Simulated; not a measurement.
# Single-point calculation of Hg$_{2}$O$_{3}$ (charge −1)

System: Hg$_{2}$O$_{3}$, charge −1, multiplicity 2.
Method: UHF-MP2, frozen core/def2-TZVPD.

The geometry comes from this level: PBE0-D4/def2-SVPD.

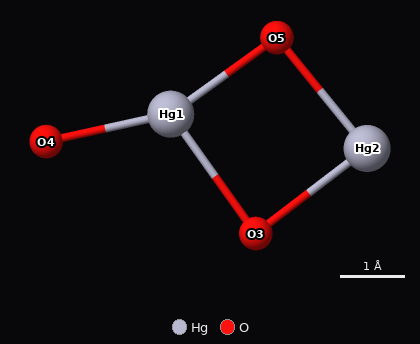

*The input geometry (ball-and-stick view, seen on its broad side; atoms are numbered from 1 in the order of the input). Sticks mark near contacts.*

Input
```yaml
crystal:
  periodic: [false, false, false]
  atoms:
    - {symbol: Hg, position_ang: [-0.709171, -0.548096, 0.004603]}
    - {symbol: Hg, position_ang: [1.345584, 1.842954, 0.078330]}
    - {symbol: O, position_ang: [1.593403, -0.339093, -0.182078]}
    - {symbol: O, position_ang: [-1.347543, -2.453695, -0.144803]}
    - {symbol: O, position_ang: [-0.882273, 1.497930, 0.243949]}
basis:
  gaussian: {orbitals: def2-TZVPD, initial_orbitals: start.molden}
total_charge: -1
magnetization: {spin_polarized: true, initial_magnetization: 1}
correlation: {method: mp2}
scf: {omitted_lower_state_checks: [starts]}
output: {orbitals: {seedname: orbitals}}
```

Run on 4 threads of Arm Neoverse V1, 23 GiB of memory available, shared host.

Command:
```bash
dft run in.yaml --threads 4 --pin off --events-out ev --progress --plain --max-ram 4787MiB
```

What the program printed
```
Functional definition: HF
  name "HF"
  cite "Fock, Z. Phys. 61, 126 (1930) doi:10.1007/BF01340294"
  parent pbe
  exchange = exact_x
  correlation = 0
these checks for a lower state are left out or cut short: starts
1505 factors; integrals over basis functions are off by at most 4.9e-4 eV
mean field evaluation 1: about -14407.9015 eV, gradient 2.2e1 eV
mean field evaluation 2: about -14410.2404 eV, gradient 2.6e0 eV
mean field evaluation 4: about -14410.3932 eV, gradient 3.9e-1 eV
mean field evaluation 8: about -14410.3952 eV, gradient 1.3e-4 eV
mean field -14410.39517804 eV, -529.5722550763 hartree, gradient 2.4e-6 eV, S^2 1.866771; 0 other end points of the search recorded, 0 dependent functions left out
3 core orbitals not correlated: weight in the atoms' cores, before any rotation towards them, 1.000 or more for the frozen orbitals, at most 0.000 for the correlated occupied ones
reference -14410.39517804 eV, -529.5722550763 hartree; 30, 29 occupied and 179, 180 virtual orbitals, 1505 factors
second order -42.00584431 eV of doubles, -0.00000000 eV of singles
Total energy: -14452.40102235 eV, -531.1159413822 hartree
Checks for a lower state left out: starts
```

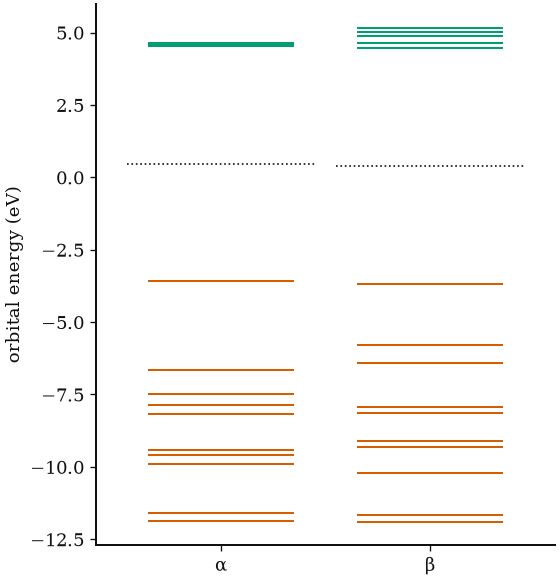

*Orbital energies near the frontier for α and β spins; the dotted line parts filled from empty levels, and levels within 0.02 eV of each other stand side by side.*

α: highest filled −3.57 eV, lowest empty 4.52 eV, 8.09 eV apart; β: highest filled −3.70 eV, lowest empty 4.46 eV, 8.16 eV apart.

Summary

| quantity | value |
| --- | --- |
| outcome | converged |
| total energy | −14452.4010 eV |
| mean-field energy | −14410.3952 eV |
| ⟨S²⟩ | 1.867 |
| SCF solution under orbital rotations | stable |
| HOMO (either spin) | −3.57 eV |
| LUMO (either spin) | 4.46 eV |
| wall time | 15 s (CPU time 56 s) |
| peak memory | 0.76 GiB |

Notes

⟨S²⟩ is 1.87 against 0.75 for a pure state: the solution is spin-contaminated.
